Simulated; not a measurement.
# Charge state 0 of Se_O in CaO (Fm-3m)

How does the lattice of CaO (Fm-3m) respond to Se_O at charge 0, and which states lie at the filling edge? The model is a cell of 54 host atoms with 1 O taken out and 1 Se put in.

Program: an electronic-structure code. Level of theory: plane-wave PAW DFT, r2SCAN; relaxation and single points of a defect supercell. Results are calculated unless marked as measured.

### 1. Starting point

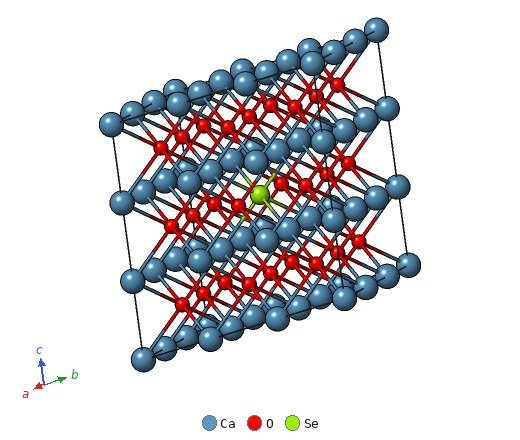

The starting structure, seen slightly off an axis (calcium blue, oxygen red, selenium green). Bonds to atoms that aren't drawn are left out. Some periodic images of atoms are drawn too.

The cell holds 54 atoms: 27 Ca, 26 O and 1 Se. Cell: a = 10.173 Å, b = 10.173 Å, c = 10.173 Å, α = 60.0°, β = 60.0°, γ = 60.0°. It derives from CaO (space group Fm-3m). Nearest the centre at fractional (0.500, 0.500, 0.500): Se28 at 0.00 Å, Ca51 at 2.40 Å, Ca47 at 2.40 Å, Ca35 at 2.40 Å, Ca45 at 2.40 Å, Ca29 at 2.40 Å, Ca33 at 2.40 Å, O22 at 3.39 Å.

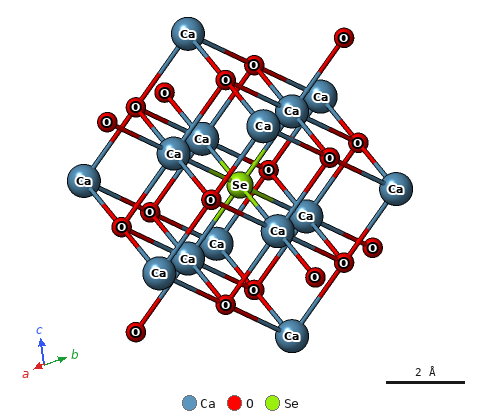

The atoms within 5 Å of the centre.

Coordinates:

```xyz
54
Lattice="0.0000 7.1931 7.1931 7.1931 0.0000 7.1931 7.1931 7.1931 0.0000" Properties=species:S:1:pos:R:3 pbc="T T T"
Ca    0.0000    0.0000    0.0000
O     2.3977    2.3977    2.3977
Ca    2.3977    2.3977    0.0000
O     4.7954    4.7954    2.3977
Ca    4.7954    4.7954    0.0000
O     7.1931    7.1931    2.3977
Ca    2.3977    0.0000    2.3977
O     4.7954    2.3977    4.7954
Ca    4.7954    2.3977    2.3977
O     7.1931    4.7954    4.7954
Ca    7.1931    4.7954    2.3977
O     9.5908    7.1931    4.7954
Ca    4.7954    0.0000    4.7954
O     7.1931    2.3977    7.1931
Ca    7.1931    2.3977    4.7954
O     9.5908    4.7954    7.1931
Ca    9.5908    4.7954    4.7954
O    11.9885    7.1931    7.1931
Ca    0.0000    2.3977    2.3977
O     2.3977    4.7954    4.7954
Ca    2.3977    4.7954    2.3977
O     4.7954    7.1931    4.7954
Ca    4.7954    7.1931    2.3977
O     7.1931    9.5908    4.7954
Ca    2.3977    2.3977    4.7954
O     4.7954    4.7954    7.1931
Ca    4.7954    4.7954    4.7954
Se    7.1931    7.1931    7.1931
Ca    7.1931    7.1931    4.7954
O     9.5908    9.5908    7.1931
Ca    4.7954    2.3977    7.1931
O     7.1931    4.7954    9.5908
Ca    7.1931    4.7954    7.1931
O     9.5908    7.1931    9.5908
Ca    9.5908    7.1931    7.1931
O    11.9885    9.5908    9.5908
Ca    0.0000    4.7954    4.7954
O     2.3977    7.1931    7.1931
Ca    2.3977    7.1931    4.7954
O     4.7954    9.5908    7.1931
Ca    4.7954    9.5908    4.7954
O     7.1931   11.9885    7.1931
Ca    2.3977    4.7954    7.1931
O     4.7954    7.1931    9.5908
Ca    4.7954    7.1931    7.1931
O     7.1931    9.5908    9.5908
Ca    7.1931    9.5908    7.1931
O     9.5908   11.9885    9.5908
Ca    4.7954    4.7954    9.5908
O     7.1931    7.1931   11.9885
Ca    7.1931    7.1931    9.5908
O     9.5908    9.5908   11.9885
Ca    9.5908    9.5908    9.5908
O    11.9885   11.9885   11.9885
```

Known beforehand: the electronic dielectric constant, 3.85, and the static one, 16.67, computed on the host (DFPT, PBEsol, on the r2SCAN cell), and a cell off the functional's own equilibrium shifts the ionic part.

The cell's shortest repeat is 10.2 Å.

### 2. Relaxing the atoms, r2SCAN

Random displacements of about 0.05 Å break the site symmetry at the start, so that the relaxation can reach a distorted minimum if there is one. Forces are taken at one point at (¼, ¼, ¼).

File q0.relax/input.yaml:

```yaml
crystal:
  lattice:
    - [0.0, 2.39769239, 2.39769239]
    - [2.39769239, 0.0, 2.39769239]
    - [2.39769239, 2.39769239, 0.0]
  atoms:
    - { symbol: Ca, position: [0.0, 0.0, 0.0] }
    - { symbol: O, position: [0.5, 0.5, 0.5] }
  supercell: [3, 3, 3]
  defects: [{ substitution: { at: 27, symbol: Se } }]
basis:
  ecutwfc: 500
  xc_grid: 2
hamiltonian:
  xc: r2scan
  pseudopotentials: { kind: paw, paw: { folder: soft_1 } }
kpoints:
  mp_grid: { grid: [1, 1, 1], shift: [0.25, 0.25, 0.25] }
scf:
  occupations: { method: fixed }
  max_iter: 80
output:
  forces: true
  charged_corrections: { epsilon: 3.85, static_epsilon: 16.67 }
relax:
  f_tol: 0.02
  max_steps: 80
  random_displacement: { amplitude: 0.05, seed: 1523 }
checkpoint:
  write: "../q0.relax.run"
  compress: false
  write_wavefunctions: true
  write_every: 100000
```

Command:

```bash
$ dft run input.yaml --threads 4 --pin off --max-ram 15073MiB --backend cpu --events-out ev --progress --plain --runs-dir out
```

Numbers of over 12 decimals in the logs are rounded to 6 here.

The log of the run:

```text
[... repeated set-up lines and file paths are left out, and long positions are rounded to six places ...]
Engine: dft, aarch64-unknown-linux-gnu
Pseudopotentials: kind: paw
Pseudopotential: Ca, paw, valence charge 10, recommended cutoff 500 eV (meta_gga), soft_1/Ca.paw
Pseudopotential: O, paw, valence charge 6, recommended cutoff 500 eV (meta_gga), soft_1/O.paw
Pseudopotential: Se, paw, valence charge 16, recommended cutoff 500 eV (meta_gga), soft_1/Se.paw
Functional definition: r2SCAN
  parameter k0 = 0.174
  parameter k1 = 0.065
  parameter a1 = 4.9479
  exchange = r2scan_x(k0 = k0, k1 = k1, a1 = a1)
  correlation = r2scan_c
Crystal: 54 atoms, lattice volume = 744.345 Å³
Basis set: ecut = 500 eV, 18883 PW (Γ), exchange–correlation on 150×150×150 points (8 copies of the dense FFT grid, shifted against one another)
Bands: 275, of which v1, the nominal top of the filled ones, is band 221 counted from 1 (220 counted from 0)
Symmetry: 1 space group operations
k-points: 1
Non-local potential: Ca, projectors of the file, l = 0: 3, l = 1: 2, l = 2: 2
Non-local potential: O, projectors of the file, l = 0: 2, l = 1: 2, l = 2: 1
Non-local potential: Se, projectors of the file, l = 0: 2, l = 1: 2, l = 2: 3, l = 3: 1
PAW form: soft (Blöchl's): semilocal exchange-correlation on the pseudo side does not see the compensation charge
PAW frozen core: Ca, regenerated for the run's functional (the file was generated under x = pbe(κ = 0.804, μ = 0.219515), c = pbe(β = 0.066725))
PAW frozen core: O, regenerated for the run's functional (the file was generated under x = pbe(κ = 0.804, μ = 0.219515), c = pbe(β = 0.066725))
PAW frozen core: Se, regenerated for the run's functional (the file was generated under x = pbe(κ = 0.804, μ = 0.219515), c = pbe(β = 0.066725))
PAW one-centre angular grid: Ca, 302 points (default); XC on 160 Gauss nodes
PAW one-centre angular grid: O, 302 points (default); XC on 160 Gauss nodes
PAW one-centre angular grid: Se, 590 points (default); XC on 160 Gauss nodes
Initial density: superposition of atomic densities (chi_scale 0.1, normalization cell, long waves kept (reshape's long-wave potential 0.08 eV rms))
Initial wavefunctions: pseudopotential atomic-orbital guess
Functional: x = r2scan, c = r2scan; τ floored in thin density (d = 2e-4 eV/Å³)
SCF iter   1: F=—  HF=-69548.912848 eV  |F-HF|=—  |Δ(HF+E_count)|=         —  Δρ=8.94e-2  dr2=5.31e1  dr2_τ=1.31e0  ethr=3.10e-3  ⟨swp⟩=5.0  Hψ=989  notcnv=0  defer=54
preconditioner: auto → Resta (q_TF=auto, 2.501 Å⁻¹)  ε∞=3.1  [insulator: Δε(μ)=2.626 eV  Ē_g=18.153 eV  n_scr=180 (ndim 8)  ℏωp=26.5 eV  f_vac=0.000  ε∞_Penn≈3.1]
SCF iter   2: F=—  HF=-69543.514265 eV  |F-HF|=—  |Δ(HF+E_count)|=    5.40e0  Δρ=3.72e-2  dr2=1.11e1  dr2_τ=1.71e0  ethr=3.10e-3  ⟨swp⟩=3.0  Hψ=527  notcnv=0  defer=51
SCF iter   3: F=—  HF=-69543.081678 eV  |F-HF|=—  |Δ(HF+E_count)|=   4.33e-1  Δρ=1.82e-2  dr2=2.52e0  dr2_τ=1.63e-1  ethr=2.52e-3  ⟨swp⟩=2.0  Hψ=369  notcnv=0  defer=50
SCF iter   4: F=—  HF=-69544.006382 eV  |F-HF|=—  |Δ(HF+E_count)|=   9.25e-1  Δρ=4.45e-3  dr2=1.21e-1  dr2_τ=1.00e-2  ethr=5.69e-4  ⟨swp⟩=4.0  Hψ=444  notcnv=0  defer=51
SCF iter   5: F=—  HF=-69544.051231 eV  |F-HF|=—  |Δ(HF+E_count)|=   4.48e-2  Δρ=1.47e-3  dr2=1.24e-2  dr2_τ=1.50e-3  ethr=2.74e-5  ⟨swp⟩=4.0  Hψ=523  notcnv=0  defer=52
SCF iter   6: F=—  HF=-69544.049893 eV  |F-HF|=—  |Δ(HF+E_count)|=   1.34e-3  Δρ=4.91e-4  dr2=1.14e-3  dr2_τ=1.91e-4  ethr=2.81e-6  ⟨swp⟩=2.0  Hψ=450  notcnv=0  defer=52
SCF iter   7: F=—  HF=-69544.051889 eV  |F-HF|=—  |Δ(HF+E_count)|=   2.00e-3  Δρ=1.02e-4  dr2=4.54e-5  dr2_τ=8.12e-6  ethr=2.58e-7  ⟨swp⟩=2.0  Hψ=498  notcnv=0  defer=52
SCF iter   8: F=-69544.051923 eV  HF=-69544.051922 eV  |F-HF|=8.04e-7  |Δ(HF+E_count)|=   3.31e-5  Δρ=3.01e-5  dr2=3.87e-6  dr2_τ=6.09e-7  ethr=2.26e-9  ⟨swp⟩=4.0  Hψ=942  notcnv=0
SCF 1 converged in 8 iterations: F = -69544.051923 eV  dr2 = 3.87e-6
  greatest PAW one-centre occupation: 1.000 electrons in one spin orbital (limit 2), on the Se atom at site 27 (counted from 0), in its partial waves of l = 2
relax step   1: F+E_penalty+E_count = -69544.05192287 eV  Δ(F+E_penalty+E_count) = +0.000e0 eV  max|allowed force component| = 6.022e0 eV/Å  Δτ_max = 0.0000 Å  (8 SCF iters, dr2 threshold 1.00e-5 eV, accepted)
[... the SCF cycles and remarks between the steps are left out from here to the last step ...]
relax step   2: F+E_penalty+E_count = -69547.09289085 eV  Δ(F+E_penalty+E_count) = -3.041e0 eV  max|allowed force component| = 9.400e-1 eV/Å  Δτ_max = 0.1949 Å  (6 SCF iters, dr2 threshold 1.00e-4 eV, accepted)
relax step   3: F+E_penalty+E_count = -69547.43314747 eV  Δ(F+E_penalty+E_count) = -3.403e-1 eV  max|allowed force component| = 3.410e-1 eV/Å  Δτ_max = 0.1183 Å  (6 SCF iters, dr2 threshold 5.52e-5 eV, accepted)
relax step   4: F+E_penalty+E_count = -69547.54709155 eV  Δ(F+E_penalty+E_count) = -1.139e-1 eV  max|allowed force component| = 1.193e-1 eV/Å  Δτ_max = 0.0407 Å  (5 SCF iters, dr2 threshold 7.27e-6 eV, accepted)
relax step   5: F+E_penalty+E_count = -69547.55016034 eV  Δ(F+E_penalty+E_count) = -3.069e-3 eV  max|allowed force component| = 4.006e-3 eV/Å  Δτ_max = 0.0054 Å  (5 SCF iters, dr2 threshold 1.74e-6 eV, accepted)
iter 1 solved again at ethr=1.28e-10 eV; its pass at ethr=3.10e-3 eV (dr2=5.64e-7 eV) is discarded
SCF iter   1: F=—  HF=-69547.550161 eV  |F-HF|=—  |Δ(HF+E_count)|=         —  Δρ=8.06e-6  dr2=5.62e-7  dr2_τ=7.27e-8  ethr=1.28e-10  ⟨swp⟩=1.0  Hψ=675  notcnv=0  defer=51
SCF iter   2: F=—  HF=-69547.550161 eV  |F-HF|=—  |Δ(HF+E_count)|=   7.02e-8  Δρ=3.56e-6  dr2=1.11e-7  dr2_τ=1.33e-8  ethr=1.27e-10  ⟨swp⟩=2.0  Hψ=448  notcnv=0  defer=51
SCF iter   3: F=-69547.550161 eV  HF=-69547.550161 eV  |F-HF|=4.47e-9  |Δ(HF+E_count)|=   1.70e-8  Δρ=2.03e-6  dr2=3.39e-8  dr2_τ=2.96e-9  ethr=2.26e-11  ⟨swp⟩=3.0  Hψ=721  notcnv=0
SCF 6 converged in 3 iterations: F = -69547.550161 eV  dr2 = 3.39e-8
relax step   6: F+E_penalty+E_count = -69547.55016058 eV  Δ(F+E_penalty+E_count) = -2.466e-7 eV  max|allowed force component| = 3.962e-3 eV/Å  Δτ_max = 0.0000 Å  (3 SCF iters, accepted)
NSCF: frozen V_eff on 1 k-points
the band table was solved once a step of the walk had ended and its energy, with any forces and stress, was formed, with the checks that follow a solve (1252 applications of the Hamiltonian). They found nothing against the state; [...]
iter 1 solved again at ethr=7.71e-12 eV; its pass at ethr=3.10e-3 eV (dr2=3.41e-8 eV) is discarded
SCF iter   1: F=—  HF=-69547.550161 eV  |F-HF|=—  |Δ(HF+E_count)|=         —  Δρ=2.03e-6  dr2=3.40e-8  dr2_τ=2.96e-9  ethr=7.71e-12  ⟨swp⟩=1.0  Hψ=766  notcnv=0
SCF iter   2: F=-69547.550161 eV  HF=-69547.550161 eV  |F-HF|=3.01e-9  |Δ(HF+E_count)|=   6.14e-9  Δρ=1.24e-6  dr2=1.28e-8  dr2_τ=8.82e-10  ethr=7.68e-12  ⟨swp⟩=3.0  Hψ=555  notcnv=0
SCF 7 converged in 2 iterations: F = -69547.550161 eV  dr2 = 1.28e-8
NSCF: frozen V_eff on 1 k-points
the band table was solved once a step of the walk had ended and its energy, with any forces and stress, was formed, with the checks that follow a solve (878 applications of the Hamiltonian). They found nothing against the state; [...]
SCF converged after 2 iterations
Free energy (F): -69547.550161 eV
Harris-Foulkes:  -69547.550161 eV  (|F-HF|=3.01e-9)
Internal energy: -69547.550161 eV  (E = F + TS)
E sigma→0 (E₀):  -69547.550161 eV
Fermi energy:    7.987157 eV
--- Per-component energies (eV) ---
  E_band       = -3291.924111
  E_kinetic    = 11490.183040
  E_local      = -26097.018619  (includes V_loc(G=0)·N_el)
  E_nonlocal   = 3410.386937
  E_hartree    = 9191.844794
  E_xc         = -5423.061979
  E_vxc        = -7701.783611  (∫ρ·V_xc dr)
  E_paw        = -29944.848289  (= ΣΔE_a)
  E_vpaw       = -3247.659073  (= ΣTr[D̂ρ^β])
  E_aug_tail   = 0.007034  (compensation charges beyond the density's cutoff)
  E_vtau       = 470.270634  (kinetic-family band-sum trace: ∫τ·v_τ [+ j·A + Jᵃ·Aᵃ] dr)
  E_ewald      = -32166.489880
  E_core_change = -8.553199  (= ΣΔE_core)
  E_smearing   = -0.000000  (= −TS)
  E_closure    = -0.000000  (closes the sum)
  Σ components = -69547.550161   (vs F -69547.550161, Δ=0.00e0)
--- Forces (eV/Å), atoms counted from 1 ---
  atom   1  Ca    -0.00182813     0.00132179    -0.00051442
  atom   2  O     -0.00058856     0.00113510    -0.00021582
  [... 9 atoms left out ...]
  atom  12  O      0.00028521     0.00147921    -0.00186182
  [... 15 atoms left out ...]
  atom  28  Se     0.00014021    -0.00005223     0.00000787
  atom  29  Ca    -0.00022751     0.00311712    -0.00132770
  atom  30  O     -0.00010077    -0.00007084    -0.00173632
  [... 1 atom left out ...]
  atom  32  O     -0.00063047     0.00153286    -0.00004564
  atom  33  Ca     0.00138099    -0.00043717     0.00103763
  [... 1 atom left out ...]
  atom  35  Ca    -0.00015262    -0.00099406    -0.00067743
  [... 9 atoms left out ...]
  atom  45  Ca    -0.00293428     0.00262968    -0.00011625
  [... 1 atom left out ...]
  atom  47  Ca    -0.00360099     0.00297109    -0.00275390
  [... 3 atoms left out ...]
  atom  51  Ca    -0.00233586    -0.00202619     0.00005133
  [... 3 atoms left out ...]
  max |Σ_I F_I| component: 6.62e-2 eV/Å
--- Band table (eV) ---
  k-point 0: bands = ["-37.3953", "-37.3953", "-37.3808", "-37.3780", [... 267 left out ...] "16.0456", "16.0763", "16.0764", "16.1445"]
--- Relaxed structure (6 steps of the walk, 6 accepted, 0 SCFs on fresh bases) ---
  F+E_penalty+E_count = -69547.55016058 eV   max|allowed force component| = 3.962e-3 eV/Å
  atoms:
    - { symbol: Ca, position: [0.000518, -0.000976, 0.000444] }
    - { symbol: O, position: [0.167009, 0.165364, 0.166896] }
    [... 9 atoms left out ...]
    - { symbol: O, position: [0.162698, 0.498973, 0.838328] }
    [... 15 atoms left out ...]
    - { symbol: Se, position: [0.500533, 0.499019, 0.500431] }
    - { symbol: Ca, position: [0.319570, 0.318050, 0.681496] }
    - { symbol: O, position: [0.500550, 0.498963, 0.838309] }
    [... 1 atom left out ...]
    - { symbol: O, position: [0.500557, 0.836858, 0.162544] }
    - { symbol: Ca, position: [0.319592, 0.680049, 0.319465] }
    [... 1 atom left out ...]
    - { symbol: Ca, position: [0.319475, 0.679945, 0.681432] }
    [... 9 atoms left out ...]
    - { symbol: Ca, position: [0.681611, 0.318054, 0.319478] }
    [... 1 atom left out ...]
    - { symbol: Ca, position: [0.681484, 0.317980, 0.681402] }
    [... 3 atoms left out ...]
    - { symbol: Ca, position: [0.681526, 0.679953, 0.319417] }
    [... 3 atoms left out ...]
```

Wall time 98 s (4 threads of Arm Neoverse V1, shared host); peak memory 2 GiB.

The steps of the relaxation:

```
step  energy less that of the first step (eV)  largest force component (eV/Å)
   1                                   0.0000                          6.0221
   2                                  -3.0410                          0.9400
   3                                  -3.3812                          0.3410
   4                                  -3.4952                          0.1193
   5                                  -3.4982                          0.0040
   6                                  -3.4982                          0.0040
```

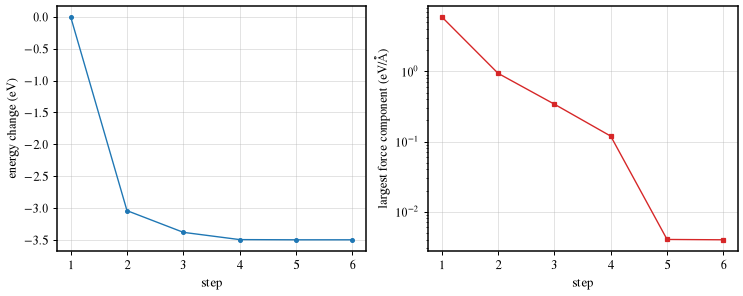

Energy and largest force along the relaxation.

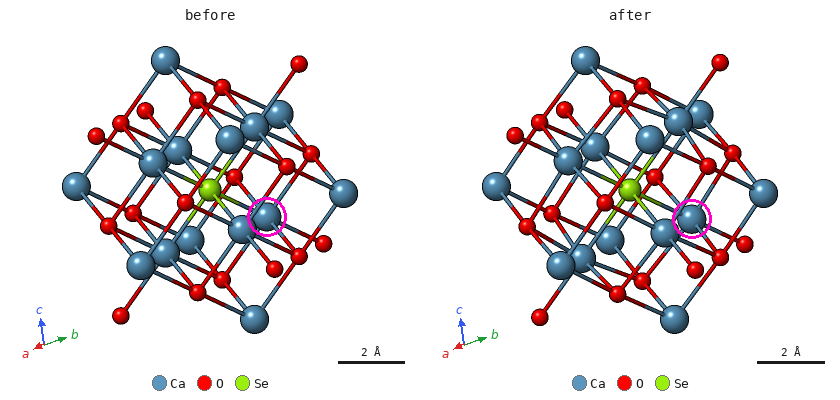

Before and after: the atoms that start within 5 Å of the centre. Ca33, which moves most, is ringed if it is among them.

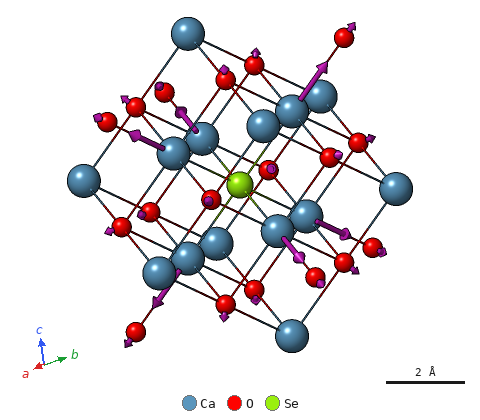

Displacements in the relaxation from the typed sites near the centre, exaggerated, the mean shift taken out; the longest in the cell stands for 0.21 Å.

The atoms that moved most (Å, from the sites as typed, ahead of the random displacement, the mean shift of all atoms taken out):

```
atom      dx      dy      dz  length
Ca33   0.001  -0.206   0.001   0.206
Ca35   0.206  -0.001  -0.001   0.206
Ca51   0.000  -0.001   0.206   0.206
Ca29   0.001   0.000  -0.206   0.206
Ca45  -0.205   0.001   0.001   0.205
Ca47   0.000   0.205   0.000   0.205
 O14   0.000  -0.049   0.000   0.049
 O18   0.049   0.000   0.000   0.049
```

The largest force component ends at 0.0040 eV/Å, within the tolerance of 0.02 eV/Å. The energy fell by 3.50 eV, counted from the randomly displaced start.

Neighbours of Se28 at the end:

```
atom  distance (Å)
Ca33         2.603
Ca45         2.603
Ca47         2.603
Ca35         2.603
Ca51         2.603
Ca29         2.603
 O16         3.437
 O34         3.437
 O10         3.437
 O30         3.437
 O32         3.437
 O46         3.437
 O12         3.437
 O26         3.437
 O22         3.437
 O44         3.437
```

(Continued in part 2 of 2.)

[Logs are printed without paths, hosts, clocks, repeated set-up lines and the standing remarks that a program may print on its own settings, such as how far it seeks lower states.]

[Hosts, paths, dates, database ids (printed as entryN), source tags and the programs' standing remarks are cut or masked in the printed files.]

[A defect's name tells the site on which it was built; relaxed atoms can leave that site.]

[For some hosts the program warned that the k-mesh of the response run may be too coarse for force constants and the static dielectric constant; such warnings are not shown here.]
